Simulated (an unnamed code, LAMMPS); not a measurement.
**Gaps and forces of glassy 75Sc2O3-25SiO2 (mol %) (72 atoms) up the ladder of functionals**

What does exact exchange change in glassy 75Sc2O3-25SiO2 (mol %) (72 atoms)?

Program: the unnamed code. Level of theory: Kohn-Sham DFT, PBE, PAW (set soft_2), plane waves. Results are calculated unless marked as measured.

## (1) Starting point

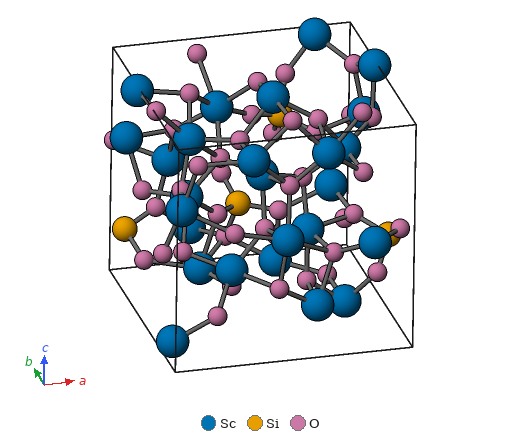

The cell as given, slightly off an axis (scandium blue, silicon orange, oxygen pink). Bonds to atoms that aren't drawn are left out. Some periodic images of atoms are drawn too.

The cell holds 72 atoms: 24 Sc, 4 Si and 44 O. Its edges and angles: a = 9.736 Å, b = 9.736 Å, c = 9.736 Å, α = 90.0°, β = 90.0°, γ = 90.0°. 72 atoms (24 Sc, 4 Si, 44 O) placed at random at 3.36 g/cm³, melted at 4000 K for 10 ps at fixed volume with the Morse and Coulomb pair potential with partial charges (Pedone, Malavasi, Menziani, Cormack and Segre, J. Phys. Chem. B 110, 11780 (2006)). Quenched from 4000 K to 300 K at 5 K/ps and fixed volume, held 10 ps at zero pressure.

What the set-up can't give: The quench rate of 5 K/ps far exceeds what a furnace or splat quench reaches, so expect more defects and frozen-in strain than in a real sample. The starting topology of bonds comes from the classical model, and needn't be the one that DFT or experiment would give. Only the Γ point is sampled, in a cell whose shortest periodic width is 10 Å.

## (2) Making the structure

A classical potential makes the cell.

This step: classical MD, Morse and Coulomb pair potential with partial charges (Pedone, Malavasi, Menziani, Cormack and Segre, J. Phys. Chem. B 110, 11780 (2006)) (LAMMPS 22 Jul 2025 - Update 4).

File in.lmp:

```
# melt-quench of Sc24Si4O44
units metal
atom_style charge
boundary p p p
region box block 0 9.7842 0 9.7842 0 9.7842
create_box 3 box
mass 1 44.9559   # Sc
mass 2 28.0850   # Si
mass 3 15.9990   # O
create_atoms 1 random 24 255545 NULL overlap 1.5 maxtry 2000
create_atoms 2 random 4 255552 NULL overlap 1.5 maxtry 2000
create_atoms 3 random 44 255559 NULL overlap 1.5 maxtry 2000
pair_style hybrid/overlay pedone 5.5 coul/long 8.0
pair_coeff * * coul/long
pair_coeff 1 3 pedone 0.000333 3.144445 3.200000 2.6   # Sc-O
pair_coeff 2 3 pedone 0.340554 2.006700 2.100000 1   # Si-O
pair_coeff 3 3 pedone 0.042395 1.379316 3.618701 22   # O-O
set type 1 charge 1.8
set type 2 charge 2.4
set type 3 charge -1.2
kspace_style pppm 1.0e-4
neigh_modify delay 0 every 1 check yes
thermo_style custom step time temp pe press density
thermo_modify norm yes
timestep 0.002
thermo 100
min_style cg
minimize 1e-4 1e-4 200 2000
reset_timestep 0
velocity all create 4000 255546 mom yes dist gaussian
fix lim all nve/limit 0.05
fix lan all langevin 4000 4000 0.2 255547 zero yes
thermo 500
run 1000 post no
# [... 7 lines left out ...]
fix md all nvt temp 4000 300 0.2
run 370000 post no
unfix md
thermo 1666
fix md all npt temp 300 300 0.2 iso 0 0 2
run 5000 post no
unfix md
write_dump all custom glass.dump id type xs ys zs modify sort id
```

Command:

```console
> lmp -in in.lmp -log none -nocite
```

Numbers of over 12 decimals in the logs are rounded to 6 here.

The log of the run:

```text
LAMMPS (22 Jul 2025 - Update 4)
Created orthogonal box = (0 0 0) to (9.7842 9.7842 9.7842)
Created 24 atoms
Created 4 atoms
Created 44 atoms
PPPM initialization ...
  G vector (1/distance) = 0.37545717
  grid = 10 10 10
  estimated relative force accuracy = 7.6088759e-05
   Step          Time           Temp          PotEng         Press         Density
         0   0              0             -2.6190123      792084.1       3.3599805
        67   0.134          0             -12.281107      18642.538      3.3599805
67 steps with 72 atoms
Minimization stats:
  Stopping criterion = energy tolerance
  Energy initial, next-to-last, final =
     -2.61901233132991  -12.2799269366517   -12.281106531474
  Force two-norm initial, final = 225.8001 1.9508398
  Iterations, force evaluations = 67 82
   Step          Time           Temp          PotEng         Press         Density
         0   0              4000          -12.281107      60505.13       3.3599805
       500   1              2233.4583     -12.059837      65172.832      3.3599805
      1000   2              2236.1875     -12.047223      81707.487      3.3599805
1000 steps with 72 atoms
   Step          Time           Temp          PotEng         Press         Density
      1000   2              2236.1875     -12.047223      81707.487      3.3599805
      1666   3.332          4469.6762     -11.671581      70126.001      3.3599805
      2499   4.998          4124.3123     -11.732963      95636.701      3.3599805
      3332   6.664          3956.6338     -11.692974      121483.8       3.3599805
      4165   8.33           4480.8617     -11.755938      116880.79      3.3599805
      4998   9.996          4316.6765     -11.668902      156162.87      3.3599805
      5831   11.662         4235.0643     -11.72035       89145.643      3.3599805
[... 1 line left out ...]
5000 steps with 72 atoms
   Step          Time           Temp          PotEng         Press         Density
[... 12 lines left out ...]
370000 steps with 72 atoms
   Step          Time           Temp          PotEng         Press         Density
[... 1 line left out ...]
    376516   753.032        305.06868     -12.358099     -542.55875      3.4342087
    378182   756.364        306.26867     -12.362585     -13.425749      3.4262026
    379848   759.696        326.06307     -12.355748      2896.5474      3.4319016
    381000   762            287.50806     -12.359418     -6118.5085      3.4103492
5000 steps with 72 atoms
```

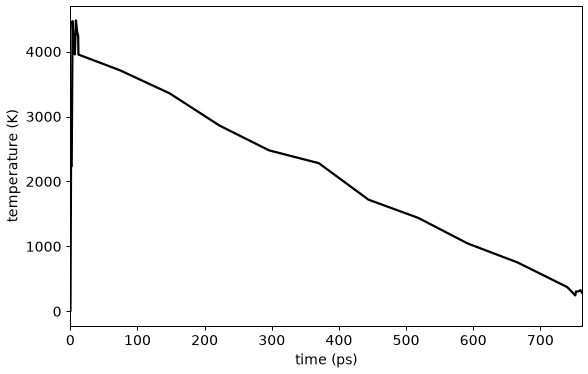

Temperature against time.

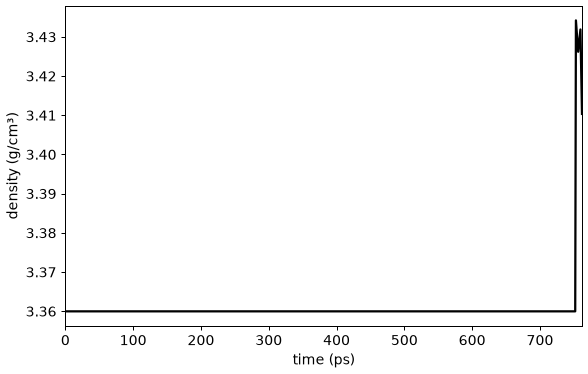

Density, plotted against time.

## (3) Plane-wave single point

The first run fixes the reference, at a cutoff of 420 eV.

File input.yaml:

```yaml
crystal:
  lattice:
    - [9.73579, 0.0, 0.0]
    - [0.0, 9.73579, 0.0]
    - [0.0, 0.0, 9.73579]
  atoms:
    - { symbol: Sc, position: [0.27496, 0.62585, 0.14846] }
    - { symbol: Sc, position: [0.83903, 0.95867, 0.98219] }
    - { symbol: Sc, position: [0.83659, 0.67037, 0.439] }
    - { symbol: Sc, position: [0.04166, 0.19325, 0.04556] }
    - { symbol: Sc, position: [0.66018, 0.38847, 0.38886] }
    - { symbol: Sc, position: [0.32683, 0.97424, 0.16499] }
    - { symbol: Sc, position: [0.99993, 0.62819, 0.97739] }
    - { symbol: Sc, position: [0.6355, 0.13733, 0.1685] }
    - { symbol: Sc, position: [0.19015, 0.54004, 0.51898] }
    - { symbol: Sc, position: [0.6215, 0.72786, 0.09917] }
    - { symbol: Sc, position: [0.35345, 0.12676, 0.85265] }
    - { symbol: Sc, position: [0.50935, 0.40377, 0.99354] }
    - { symbol: Sc, position: [0.46539, 0.39218, 0.65773] }
    - { symbol: Sc, position: [0.84731, 0.04294, 0.46785] }
    - { symbol: Sc, position: [0.8254, 0.44217, 0.71323] }
    - { symbol: Sc, position: [0.31571, 0.29649, 0.28681] }
    - { symbol: Sc, position: [0.17149, 0.44572, 0.82287] }
    - { symbol: Sc, position: [0.21327, 0.90244, 0.51419] }
    - { symbol: Sc, position: [0.82129, 0.38701, 0.0498] }
    - { symbol: Sc, position: [0.06657, 0.17303, 0.63991] }
    - { symbol: Sc, position: [0.6843, 0.17857, 0.82634] }
    - { symbol: Sc, position: [0.36297, 0.72149, 0.81876] }
    - { symbol: Sc, position: [0.00045, 0.78042, 0.69451] }
    - { symbol: Sc, position: [0.49566, 0.10332, 0.4898] }
    - { symbol: Si, position: [0.98684, 0.33788, 0.35242] }
    - { symbol: Si, position: [0.67298, 0.86921, 0.68108] }
    - { symbol: Si, position: [0.46255, 0.73255, 0.36955] }
    - { symbol: Si, position: [0.02596, 0.87327, 0.23898] }
    - { symbol: O, position: [0.87475, 0.46364, 0.39932] }
    - { symbol: O, position: [0.35493, 0.34348, 0.8447] }
    - { symbol: O, position: [0.46079, 0.32508, 0.44519] }
    - { symbol: O, position: [0.93193, 0.29972, 0.20633] }
    - { symbol: O, position: [0.6529, 0.36682, 0.17184] }
    - { symbol: O, position: [0.8067, 0.60478, 0.07014] }
    - { symbol: O, position: [0.16595, 0.91048, 0.30475] }
    - { symbol: O, position: [0.1188, 0.37214, 0.63286] }
    - { symbol: O, position: [0.27234, 0.10566, 0.54244] }
    - { symbol: O, position: [0.96661, 0.81906, 0.89907] }
    - { symbol: O, position: [0.33783, 0.93692, 0.9622] }
    - { symbol: O, position: [0.69664, 0.38895, 0.88014] }
    - { symbol: O, position: [0.82223, 0.17377, 0.99524] }
    - { symbol: O, position: [0.4256, 0.85652, 0.45406] }
    - { symbol: O, position: [0.71317, 0.17947, 0.37578] }
    - { symbol: O, position: [0.61764, 0.67169, 0.34933] }
    - { symbol: O, position: [0.04404, 0.68438, 0.49823] }
    - { symbol: O, position: [0.7905, 0.75296, 0.64311] }
    - { symbol: O, position: [0.01979, 0.41366, 0.9816] }
    - { symbol: O, position: [0.98274, 0.97895, 0.12984] }
    - { symbol: O, position: [0.20872, 0.80832, 0.69542] }
    - { symbol: O, position: [0.67929, 0.92562, 0.11474] }
    - { symbol: O, position: [0.21792, 0.61851, 0.94376] }
    - { symbol: O, position: [0.72062, 0.96996, 0.81417] }
    - { symbol: O, position: [0.52123, 0.17361, 0.70103] }
    - { symbol: O, position: [0.53539, 0.8062, 0.72567] }
    - { symbol: O, position: [0.52858, 0.17653, 0.98937] }
    - { symbol: O, position: [0.84691, 0.23259, 0.69671] }
    - { symbol: O, position: [0.34365, 0.61654, 0.38889] }
    - { symbol: O, position: [0.35882, 0.44251, 0.14362] }
    - { symbol: O, position: [0.9784, 0.5799, 0.76912] }
    - { symbol: O, position: [0.89737, 0.8677, 0.35233] }
    - { symbol: O, position: [0.33282, 0.55084, 0.67202] }
    - { symbol: O, position: [0.67216, 0.96942, 0.55274] }
    - { symbol: O, position: [0.21948, 0.15777, 0.15481] }
    - { symbol: O, position: [0.65634, 0.46208, 0.59047] }
    - { symbol: O, position: [0.12659, 0.15255, 0.84377] }
    - { symbol: O, position: [0.13728, 0.39558, 0.34391] }
    - { symbol: O, position: [0.99685, 0.20101, 0.44134] }
    - { symbol: O, position: [0.0034, 0.97709, 0.59336] }
    - { symbol: O, position: [0.42378, 0.78049, 0.20541] }
    - { symbol: O, position: [0.0648, 0.71641, 0.16783] }
    - { symbol: O, position: [0.50324, 0.6144, 0.96637] }
    - { symbol: O, position: [0.46295, 0.10095, 0.27611] }
kpoints:
  mp_grid: { grid: [1, 1, 1] }
hamiltonian:
  xc: pbe
scf:
  occupations: { method: fixed }
output:
  forces: true
  stress: true
  populations: true
  dos:
    method: { smearing: { sigma: 0.08 } }
    de: 0.1
    projected: { site_lists: { O: [O], Sc: [Sc], Si: [Si] } }
  eigenvalues: true
  write_density: true
  write_potential: true
  volumetric_format: npy
```

Command:

```console
> dft run input.yaml --threads 4 --pin off --max-ram 8192MiB --backend cpu --events-out ev --progress --plain --runs-dir out
```

The log of the run:

```text
Engine: dft, aarch64-unknown-linux-gnu
Pseudopotentials: kind: paw
Pseudopotential: Sc, paw, valence charge 11, recommended cutoff 420 eV (normal), Sc.paw
Pseudopotential: Si, paw, valence charge 4, recommended cutoff 420 eV (normal), Si.paw
Pseudopotential: O, paw, valence charge 6, recommended cutoff 420 eV (normal), O.paw
Functional definition: PBE
  parameter kappa = 0.804
  parameter beta = 0.066725
  exchange = pbe_x(kappa = kappa, mu = beta*pi^2/3)
  correlation = pbe_c(beta = beta)
Crystal: 72 atoms, lattice volume = 922.813 Å³
Basis set: ecut = 420 eV, 17941 PW (Γ), exchange–correlation on 144×144×144 points (8 copies of the dense FFT grid, shifted against one another)
Bands: 344, of which v1, the nominal top of the filled ones, is band 272 counted from 1 (271 counted from 0)
Symmetry: 1 space group operations
Space group: P1 (ITA 1), of the structure as read, at distance tolerance 9.7e-5 Å
k-points: 1
Non-local potential: Sc, projectors of the file, l = 0: 3, l = 1: 2, l = 2: 3, l = 3: 1
Non-local potential: Si, projectors of the file, l = 0: 2, l = 1: 2, l = 2: 2
Non-local potential: O, projectors of the file, l = 0: 2, l = 1: 2, l = 2: 1
PAW form: soft (Blöchl's): semilocal exchange-correlation on the pseudo side does not see the compensation charge
PAW one-centre angular grid: Sc, 590 points (default); XC on 64 Gauss nodes
PAW one-centre angular grid: Si, 110 points (default); XC on 64 Gauss nodes
PAW one-centre angular grid: O, 110 points (default); XC on 64 Gauss nodes
Initial density: superposition of atomic densities (neutral atoms: chi_scale 0, normalization atom), corrected by the library's trained network
Initial wavefunctions: pseudopotential atomic-orbital guess
Functional: x = pbe(κ = 0.804, μ = 0.219515), c = pbe(β = 0.066725)
SCF iter   1: F=—  HF=-78893.015671 eV  |F-HF|=—  |Δ(HF+E_count)|=         —  Δρ=3.10e-3  dr2=1.13e-1  ethr=1.77e-3  ⟨swp⟩=4.0  Hψ=1110  notcnv=0  defer=68
preconditioner: auto → Resta (q_TF=auto, 2.498 Å⁻¹)  ε∞=3.7  [insulator: Δε(μ)=3.218 eV  Ē_g=16.532 eV  n_scr=250 (ndim 8)  ℏωp=27.2 eV  f_vac=0.058  ε∞_Penn≈3.7]
SCF iter   2: F=—  HF=-78893.001540 eV  |F-HF|=—  |Δ(HF+E_count)|=   1.41e-2  Δρ=1.61e-3  dr2=1.97e-2  ethr=2.09e-5  ⟨swp⟩=3.0  Hψ=563  notcnv=0  defer=70
SCF iter   3: F=—  HF=-78893.002747 eV  |F-HF|=—  |Δ(HF+E_count)|=   1.21e-3  Δρ=7.35e-4  dr2=5.99e-3  ethr=3.62e-6  ⟨swp⟩=2.0  Hψ=447  notcnv=0  defer=70
SCF iter   4: F=—  HF=-78893.003352 eV  |F-HF|=—  |Δ(HF+E_count)|=   6.05e-4  Δρ=2.60e-4  dr2=6.90e-4  ethr=1.10e-6  ⟨swp⟩=2.0  Hψ=432  notcnv=0  defer=70
SCF iter   5: F=—  HF=-78893.003458 eV  |F-HF|=—  |Δ(HF+E_count)|=   1.06e-4  Δρ=1.45e-4  dr2=1.86e-4  ethr=1.27e-7  ⟨swp⟩=2.0  Hψ=445  notcnv=0  defer=66
SCF iter   6: F=—  HF=-78893.003440 eV  |F-HF|=—  |Δ(HF+E_count)|=   1.75e-5  Δρ=5.20e-5  dr2=2.41e-5  ethr=3.43e-8  ⟨swp⟩=2.0  Hψ=456  notcnv=0  defer=64
SCF iter   7: F=—  HF=-78893.005473 eV  |F-HF|=—  |Δ(HF+E_count)|=   2.03e-3  Δρ=3.11e-5  dr2=8.74e-6  ethr=4.44e-9  ⟨swp⟩=2.0  Hψ=611  notcnv=0  defer=64
SCF iter   8: F=—  HF=-78893.005474 eV  |F-HF|=—  |Δ(HF+E_count)|=   1.00e-6  Δρ=1.06e-5  dr2=9.83e-7  ethr=1.61e-9  ⟨swp⟩=2.0  Hψ=422  notcnv=0  defer=64
SCF iter   9: F=—  HF=-78893.005475 eV  |F-HF|=—  |Δ(HF+E_count)|=   9.69e-7  Δρ=4.73e-6  dr2=2.10e-7  ethr=1.81e-10  ⟨swp⟩=2.0  Hψ=445  notcnv=0  defer=64
SCF iter  10: F=-78893.005475 eV  HF=-78893.005475 eV  |F-HF|=3.55e-9  |Δ(HF+E_count)|=   1.31e-7  Δρ=2.39e-6  dr2=5.01e-8  ethr=1.84e-11  ⟨swp⟩=17.0  Hψ=2683  notcnv=0
SCF 1 converged in 10 iterations: F = -78893.005475 eV  dr2 = 5.01e-8
  greatest PAW one-centre occupation: 0.998 electrons in one spin orbital (limit 2), on the Sc atom at site 18 (counted from 0), in its partial waves of l = 0
SCF converged after 10 iterations
Free energy (F): -78893.005475 eV
Harris-Foulkes:  -78893.005475 eV  (|F-HF|=3.55e-9)
Internal energy: -78893.005475 eV  (E = F + TS)
E sigma→0 (E₀):  -78893.005475 eV
Fermi energy:    7.028366 eV
--- Per-component energies (eV) ---
  E_band       = -4380.786694
  E_kinetic    = 14229.038289
  E_local      = -38169.174805  (includes V_loc(G=0)·N_el)
  E_nonlocal   = 4092.398501
  E_hartree    = 13644.796725
  E_xc         = -6028.826412
  E_vxc        = -7504.497084  (∫ρ·V_xc dr)
  E_paw        = -31910.126678  (= ΣΔE_a)
  E_vpaw       = -4318.249264  (= ΣTr[D̂ρ^β])
  E_aug_tail   = 0.109083  (compensation charges beyond the density's cutoff)
  E_ewald      = -34751.220177
  E_smearing   = -0.000000  (= −TS)
  E_closure    = -0.000000  (closes the sum)
  Σ components = -78893.005475   (vs F -78893.005475, Δ=0.00e0)
--- Forces (eV/Å), atoms counted from 1 ---
  atom   1  Sc     0.16200040     0.06741722     0.11544785
  atom   2  Sc     0.30823340    -1.13213308    -0.26944408
  atom   3  Sc     0.64252224     1.27761164     0.05256026
  atom   4  Sc     1.46969400    -0.53325759    -0.07631216
  atom   5  Sc     0.10856985    -0.82462346    -0.48109890
  atom   6  Sc    -0.14853215     0.88606262    -0.68114667
  atom   7  Sc    -1.40356639     2.27834569     0.88721388
  atom   8  Sc     0.31216324    -0.16582557    -0.04099832
  atom   9  Sc    -0.40723664     0.16660625    -0.68517292
  atom  10  Sc     0.67095934    -1.00683413     0.31381723
  atom  11  Sc    -0.24674015    -0.84125583     0.56410194
  atom  12  Sc    -0.73853431     0.26328655     1.00155698
  atom  13  Sc     0.61732616    -0.23450777    -0.77091146
  atom  14  Sc     0.26099173     0.14828311    -0.28476245
[...]
atom  71  O     -0.03591113     0.62135491     0.30266849
  atom  72  O     -0.59090829     0.11028342    -0.14188576
  max |Σ_I F_I| component: 1.49e-4 eV/Å
--- Stress (GPa, compression-positive) ---
       -1.771656       1.868093       3.195674
        1.868093      -1.800663      -1.965736
        3.195675      -1.965736       0.967798
  P = ⅓ Tr σ = -0.8682 GPa (-8.682 kbar)
--- Band table (eV) ---
  k-point 0: bands = ["-41.9644", "-41.4221", "-41.4055", "-41.3071", [... 328 levels ...], "12.3291", "12.3903", "12.4166", "12.4338", "12.4580", "12.4726", "12.5155", "12.5547", "12.5771", "12.6102", "12.6590", "12.6902"]
--- Löwdin populations: 72 sites ---
  site symbol       q [e]
     0     Sc      9.7210
     1     Sc      9.8484
     2     Sc      9.6773
[...]
71      O      6.7192
  spilling = 0.004680 (of n_electrons = 544.000000)
```

Run time: 16 s. Hardware: 4 threads of Arm Neoverse V1, shared host; peak memory 1.3 GiB; 59 s of CPU time.

Numbers from this run:

```
free energy                                      : -78893.0055 eV
free energy per atom                             : -1095.7362 eV/atom
SCF cycles                                       : 10
pressure                                         : -0.8682 GPa
r.m.s. force component                           : 1.017 eV/Å
longest force                                    : 5.8 eV/Å
Fermi energy                                     : 7.028 eV
gap (highest filled to lowest empty level) : 3.26 eV
spilling of the projection                       : 0.00468
```

The r.m.s. force component of 1.0 eV/Å and the pressure of -0.87 GPa set the scale for the differences below.

(Part 1 of 3 ends here.)

[Logs are printed without paths, hosts, clocks, repeated set-up lines and the standing remarks that a program may print on its own settings, such as how far it seeks lower states.]

[Hosts, paths, dates, database ids (printed as entryN), source tags and the programs' standing remarks are cut or masked in the printed files.]
